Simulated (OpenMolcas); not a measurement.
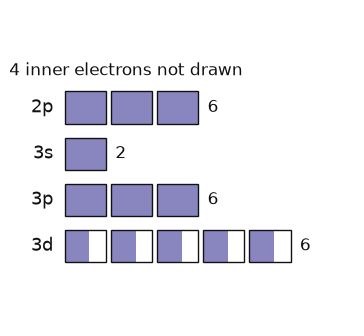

The outer shells of the leading configuration of the lowest level: a box for each of the 2l + 1 orbitals, shaded by the share of the shell that is filled, with the electron count at the right.

Ni⁴⁺: multiconfigurational calculation (part 1 of 2)

System: Ni⁴⁺, among 6 point charges of −2.2 e at 1.75 Å, octahedron (Oh), whose field is part of the energies.
Method: state-averaged CASSCF, active space 6 electrons in the shell 3d, basis ANO-RCC-VDZP, DKH2 scalar Hamiltonian, spin-orbit coupling by RASSI with atomic mean-field integrals (OpenMolcas).

### Input
```
&GATEWAY
Coord
1

Ni 0.0 0.0 0.0
Basis=ANO-RCC-VDZP
Group=XYZ
NoMove
AngMom=0.0 0.0 0.0
AMFI
XField
3 Angstrom 0
1.750000 0.000000 0.000000 -2.200000
0.000000 1.750000 0.000000 -2.200000
0.000000 0.000000 1.750000 -2.200000
&SEWARD
&RASSCF
FileOrb=start.orb
Symmetry=1
Spin=5
nActEl=6 0 0
Inactive=3 6
Ras2=5 0
CIRoot=5 5 1
SDav=5
CIMx=300
Iter=120 100
PrWF=0.3
OrbListing=Nothing
MaxOrb=0
>>> COPY $Project.JobIph JOB001
&RASSCF
FileOrb=start.orb
Symmetry=1
Spin=3
nActEl=6 0 0
Inactive=3 6
Ras2=5 0
CIRoot=45 45 1
SDav=45
CIMx=300
Iter=120 100
PrWF=0.3
OrbListing=Nothing
MaxOrb=0
>>> COPY $Project.JobIph JOB002
&RASSCF
FileOrb=start.orb
Symmetry=1
Spin=1
nActEl=6 0 0
Inactive=3 6
Ras2=5 0
CIRoot=50 50 1
SDav=50
CIMx=300
Iter=120 100
PrWF=0.3
OrbListing=Nothing
MaxOrb=0
>>> COPY $Project.JobIph JOB003
&RASSI
NrOfJobIphs=3 5 45 50
1 2 3 4 5
1 2 3 4 5 6 7 8 9 10 11 12 13 14 15 16 17 18 19 20 21 22 23 24 25 26 27
28 29 30 31 32 33 34 35 36 37 38 39 40 41 42 43 44 45
1 2 3 4 5 6 7 8 9 10 11 12 13 14 15 16 17 18 19 20 21 22 23 24 25 26 27
28 29 30 31 32 33 34 35 36 37 38 39 40 41 42 43 44 45 46 47 48 49 50
IphNames
JOB001
JOB002
JOB003
EJob
SpinOrbit
DIPRint=1.0
SOCoupling=1000.0
Subsets=2
Property=9
'ANGMOM' 1 'ANGMOM' 2 'ANGMOM' 3 'MLTPL  1' 1 'MLTPL  1' 2 'MLTPL  1' 3
'AMFI' 1 'AMFI' 2 'AMFI' 3
SOProperty=3
'ANGMOM' 1 'ANGMOM' 2 'ANGMOM' 3
```

The file start.orb holds starting orbitals from an earlier step. A driver script formed the levels outside the program, from RASSI's spin-orbit matrix and the active-space energies, averaged over the components of each term or state.

Command:
```bash
OMP_NUM_THREADS=1 MOLCAS_MEM=1689 MOLCAS_PROJECT=a pymolcas a.inp > a.log  # once for each step of the input, in one work folder
```

### Output (extracts)
```
--- SEWARD ---
Basis set label: NI.ANO-RCC...5S4P2D1F.

      Electronic valence basis set:
      ------------------
      Associated Effective Charge  28.000000 au
      Associated Actual Charge     28.000000 au
      Nuclear Model: Point charge

      Shell  nPrim  nBasis  Cartesian Spherical Contaminant
         s      21       5        X
         p      15       4        X
         d      10       2                 X
         f       6       1                 X
                  Relativistic Douglas-Kroll-Hess integrals:
                    - DKH order of Hamiltonian: 2
                    - DKH order of Properties : 0
                  Atomic mean-field integrals
--- RASSCF ---
Wave function specifications:
      -----------------------------

      Number of closed shell electrons          18
      Number of electrons in active shells       6
      Max number of holes in RAS1 space          0
      Max nr of electrons in RAS3 space          0
      Number of inactive orbitals                9
      Number of active orbitals                  5
      Number of secondary orbitals              20
      Spin quantum number                      2.0
      State symmetry                             1
Orbital specifications:
      -----------------------

      Symmetry species                           1   2
                                                ag  au
      Frozen orbitals                            0   0
      Inactive orbitals                          3   6
      Active orbitals                            5   0
      RAS1 orbitals                              0   0
      RAS2 orbitals                              5   0
      RAS3 orbitals                              0   0
      Secondary orbitals                         7  13
      Deleted orbitals                           0   0
      Number of basis functions                 15  19
      Number of CSFs                             5
      Number of root(s) required                 5
      Iter CI   SX   CI       RASSCF       Energy    max ROT     max BLB   max BLB  Level Ln srch  Step   QN
          iter iter root      energy       change     param      element    value   shift minimum  type update
 Nr of preliminary CI iterations:   1
      Total energies have been shifted. Add                -1000.00 au
        1   1    6    0  -530.09790655    0.00E+00  -2.13E-01*   6  13 1  8.92E-01*  0.00   0.00    SX    NO
        2   1    6    0  -530.92378122   -8.26E-01*  3.74E-02    6  12 2  4.08E-01*  0.32   0.00    SX    NO
        3   1    5    0  -530.96516146   -4.14E-02* -2.48E-02    6  13 1  7.29E-02*  0.15   0.00    SX    NO
        4   1    5    0  -530.97035078   -5.19E-03*  1.11E-02    6  12 2  5.54E-02*  0.23   0.00    SX    NO
        5   1    5    0  -530.97166121   -1.31E-03* -3.71E-03    6  12 2 -2.42E-02*  0.19   0.68    QN   YES
        6   1    4    0  -530.97205336   -3.92E-04*  6.10E-05    8  15 1  2.22E-04*  0.20   1.01    QN   YES
        7   1    3    0  -530.97205342   -5.95E-08*  7.13E-06    4  10 2  3.88E-05   0.20   1.11    QN   YES
        8   1    3    0  -530.97205342   -1.08E-09  -2.14E-07    6  12 2  3.16E-06   0.20   1.04    QN   YES
      Convergence after  8 iterations
        9   1    3    0  -530.97205342   -4.32E-12  -2.14E-07    5  11 2  8.07E-08   0.20   1.04    QN   YES
      Natural orbitals and occupation numbers for root  1
      sym 1:   1.000000   1.000000   1.000000   2.000000   1.000000
      Natural orbitals and occupation numbers for root  2
      sym 1:   2.000000   1.000000   1.000000   1.000000   1.000000
      Natural orbitals and occupation numbers for root  3
      sym 1:   1.000000   2.000000   1.000000   1.000000   1.000000
::    RASSCF root number  1 Total energy:  -1530.98079027
::    RASSCF root number  2 Total energy:  -1530.98079027
::    RASSCF root number  3 Total energy:  -1530.98079027
::    RASSCF root number  4 Total energy:  -1530.95894815
::    RASSCF root number  5 Total energy:  -1530.95894815
--- RASSCF ---
Wave function specifications:
      -----------------------------

      Number of closed shell electrons          18
      Number of electrons in active shells       6
      Max number of holes in RAS1 space          0
      Max nr of electrons in RAS3 space          0
      Number of inactive orbitals                9
      Number of active orbitals                  5
      Number of secondary orbitals              20
      Spin quantum number                      1.0
      State symmetry                             1
Orbital specifications:
      -----------------------

      Symmetry species                           1   2
                                                ag  au
      Frozen orbitals                            0   0
      Inactive orbitals                          3   6
      Active orbitals                            5   0
      RAS1 orbitals                              0   0
      RAS2 orbitals                              5   0
      RAS3 orbitals                              0   0
      Secondary orbitals                         7  13
      Deleted orbitals                           0   0
      Number of basis functions                 15  19
      Number of CSFs                            45
      Number of root(s) required                45
      Iter CI   SX   CI       RASSCF       Energy    max ROT     max BLB   max BLB  Level Ln srch  Step   QN
          iter iter root      energy       change     param      element    value   shift minimum  type update
 Nr of preliminary CI iterations:   1
      Total energies have been shifted. Add                -1000.00 au
        1   1    3    0  -530.76893662    0.00E+00   8.13E-03    6  13 1 -2.41E-02*  0.20   0.00    SX    NO
        2   1    5    0  -530.76963926   -7.03E-04* -2.44E-03    6  10 2 -1.77E-02*  0.18   0.00    SX    NO
        3   1    4    0  -530.76973445   -9.52E-05*  1.52E-03    6  10 2  6.00E-03*  0.19   0.00    SX    NO
        4   1    4    0  -530.76975666   -2.22E-05*  7.14E-04    6  10 2 -3.51E-03*  0.18   0.00    SX    NO
        5   1    4    0  -530.76976220   -5.53E-06*  2.46E-04    6  10 2  1.69E-03*  0.19   0.66    QN   YES
        6   1    3    0  -530.76976409   -1.89E-06* -1.64E-06    6  10 2 -6.52E-06   0.19   1.00    QN   YES
        7   1    2    0  -530.76976409   -6.71E-11  -2.46E-07    6  10 2 -1.67E-06   0.19   1.19    QN   YES
      Convergence after  7 iterations
        8   1    2    0  -530.76976409   -1.59E-12  -2.46E-07    5  12 1 -2.82E-08   0.19   1.19    QN   YES
      Natural orbitals and occupation numbers for root  1
      sym 1:   1.252607   1.799179   0.391330   0.886331   1.670553
      Natural orbitals and occupation numbers for root  2
      sym 1:   1.776031   1.024453   0.259039   1.146333   1.794144
      Natural orbitals and occupation numbers for root  3
      sym 1:   1.680253   1.799002   1.242585   0.379244   0.898915
::    RASSCF root number  1 Total energy:  -1530.85665934
::    RASSCF root number  2 Total energy:  -1530.85665934
::    RASSCF root number  3 Total energy:  -1530.85665934
::    RASSCF root number  4 Total energy:  -1530.84904232
::    RASSCF root number  5 Total energy:  -1530.84904232
::    RASSCF root number  6 Total energy:  -1530.84904232
::    RASSCF root number  7 Total energy:  -1530.84138584
::    RASSCF root number  8 Total energy:  -1530.84138584
::    RASSCF root number  9 Total energy:  -1530.84138584
::    RASSCF root number 10 Total energy:  -1530.83448865
::    RASSCF root number 11 Total energy:  -1530.83448865
::    RASSCF root number 12 Total energy:  -1530.82668432
::    RASSCF root number 13 Total energy:  -1530.82668432
::    RASSCF root number 14 Total energy:  -1530.82668432
::    RASSCF root number 15 Total energy:  -1530.82214874
::    RASSCF root number 16 Total energy:  -1530.82214874
::    RASSCF root number 17 Total energy:  -1530.82214874
::    RASSCF root number 18 Total energy:  -1530.81393876
::    RASSCF root number 19 Total energy:  -1530.81344877
::    RASSCF root number 20 Total energy:  -1530.81344877
::    RASSCF root number 21 Total energy:  -1530.81344877
::    RASSCF root number 22 Total energy:  -1530.81104245
::    RASSCF root number 23 Total energy:  -1530.81104245
::    RASSCF root number 24 Total energy:  -1530.81104245
::    RASSCF root number 25 Total energy:  -1530.80306651
::    RASSCF root number 26 Total energy:  -1530.80306651
::    RASSCF root number 27 Total energy:  -1530.79420636
::    RASSCF root number 28 Total energy:  -1530.79135759
::    RASSCF root number 29 Total energy:  -1530.79135759
::    RASSCF root number 30 Total energy:  -1530.79135759
--- RASSCF ---
Wave function specifications:
      -----------------------------

      Number of closed shell electrons          18
      Number of electrons in active shells       6
      Max number of holes in RAS1 space          0
      Max nr of electrons in RAS3 space          0
      Number of inactive orbitals                9
      Number of active orbitals                  5
      Number of secondary orbitals              20
      Spin quantum number                      0.0
      State symmetry                             1
Orbital specifications:
      -----------------------

      Symmetry species                           1   2
                                                ag  au
      Frozen orbitals                            0   0
      Inactive orbitals                          3   6
      Active orbitals                            5   0
      RAS1 orbitals                              0   0
      RAS2 orbitals                              5   0
      RAS3 orbitals                              0   0
      Secondary orbitals                         7  13
      Deleted orbitals                           0   0
      Number of basis functions                 15  19
      Number of CSFs                            50
      Number of root(s) required                50
      Iter CI   SX   CI       RASSCF       Energy    max ROT     max BLB   max BLB  Level Ln srch  Step   QN
          iter iter root      energy       change     param      element    value   shift minimum  type update
 Nr of preliminary CI iterations:   1
      Total energies have been shifted. Add                -1000.00 au
        1   1    3    0  -530.66903326    0.00E+00   3.92E-03    5  12 1 -1.07E-02*  0.18   0.00    SX    NO
        2   1    4    0  -530.66920756   -1.74E-04* -1.22E-03    4  12 2 -8.15E-03*  0.17   0.00    SX    NO
        3   1    4    0  -530.66923220   -2.46E-05* -7.61E-04    4  12 2  2.85E-03*  0.18   0.00    SX    NO
        4   1    4    0  -530.66923813   -5.93E-06*  3.66E-04    4  12 2 -1.68E-03*  0.17   0.00    SX    NO
        5   1    4    0  -530.66923966   -1.53E-06*  1.27E-04    4  12 2  8.22E-04*  0.18   0.66    QN   YES
        6   1    3    0  -530.66924020   -5.44E-07* -6.34E-07    4  12 2 -3.27E-06   0.18   1.00    QN   YES
        7   1    2    0  -530.66924020   -1.32E-11   1.03E-07    4  12 2 -7.02E-07   0.18   1.24    QN   YES
      Convergence after  7 iterations
        8   1    2    0  -530.66924020    1.36E-12   1.03E-07    5  12 1 -1.39E-08   0.18   1.24    QN   YES
      Natural orbitals and occupation numbers for root  1
      sym 1:   1.892431   1.892431   0.161354   0.161354   1.892431
      Natural orbitals and occupation numbers for root  2
      sym 1:   1.927164   1.714459   0.803371   0.341458   1.213548
      Natural orbitals and occupation numbers for root  3
      sym 1:   1.927569   1.701640   0.352708   0.792121   1.225962
::    RASSCF root number  1 Total energy:  -1530.80638862
::    RASSCF root number  2 Total energy:  -1530.79452699
::    RASSCF root number  3 Total energy:  -1530.79452699
::    RASSCF root number  4 Total energy:  -1530.79452699
::    RASSCF root number  5 Total energy:  -1530.78300653
::    RASSCF root number  6 Total energy:  -1530.78300653
::    RASSCF root number  7 Total energy:  -1530.78300653
::    RASSCF root number  8 Total energy:  -1530.77304118
::    RASSCF root number  9 Total energy:  -1530.77304118
::    RASSCF root number 10 Total energy:  -1530.76900898
::    RASSCF root number 11 Total energy:  -1530.76721234
::    RASSCF root number 12 Total energy:  -1530.76614610
::    RASSCF root number 13 Total energy:  -1530.76614610
::    RASSCF root number 14 Total energy:  -1530.76614610
::    RASSCF root number 15 Total energy:  -1530.76351976
::    RASSCF root number 16 Total energy:  -1530.76351976
::    RASSCF root number 17 Total energy:  -1530.76351976
::    RASSCF root number 18 Total energy:  -1530.75521861
::    RASSCF root number 19 Total energy:  -1530.75521861
::    RASSCF root number 20 Total energy:  -1530.74714858
::    RASSCF root number 21 Total energy:  -1530.74714858
::    RASSCF root number 22 Total energy:  -1530.74714858
::    RASSCF root number 23 Total energy:  -1530.72288530
::    RASSCF root number 24 Total energy:  -1530.71960764
::    RASSCF root number 25 Total energy:  -1530.71960764
::    RASSCF root number 26 Total energy:  -1530.71960764
::    RASSCF root number 27 Total energy:  -1530.69994324
::    RASSCF root number 28 Total energy:  -1530.69994324
::    RASSCF root number 29 Total energy:  -1530.67421173
::    RASSCF root number 30 Total energy:  -1530.66994329
```

(Continued in part 2.) Outcome of the run: converged.

Time and hardware: the OpenMolcas run behind this took 60 s on one thread of AMD EPYC 7R43 (Zen 3). The host was shared with other jobs, which can slow a run.
